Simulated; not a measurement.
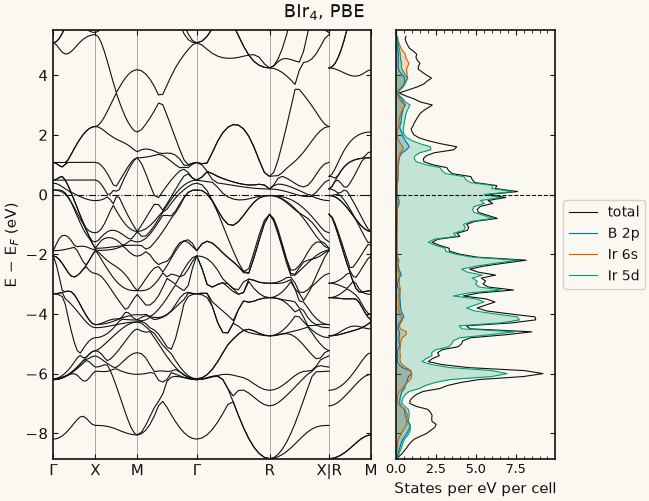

Band structure and density of states of BIr₄, space group Pm-3m, 5 atoms in the cell. Computed with an electronic-structure code: DFT PBE, scalar-relativistic, plane waves, PAW, no spin polarisation, 10×10×10 k mesh, 420 eV cutoff. Energies are counted from the Fermi level. The partial curves are projected on Löwdin-orthogonalised atomic shells.

A metal: 6 bands cross the Fermi level along this path. At Γ the nearest levels lie 1.88 eV below and 0.15 eV above the Fermi level. The density of states at the Fermi level is about 6.5 per eV and cell (mean within 0.25 eV), or 1.3 per atom. By projected weight, the states within 0.3 eV of the Fermi level are Ir 5d almost alone.

The structure is an invented one, so it need not be a known or stable phase. Spin-orbit coupling is left out, which matters for Ir. The run has no spin polarisation, and a density of states this high at the Fermi level may favour a magnetic state.

The PBE single point behind this (5 atoms in its input) took 54 s of wall time on one thread of Intel Xeon 6975P-C (Granite Rapids), with a peak memory of 0.47 GiB. The host was shared, and the program was a development build.
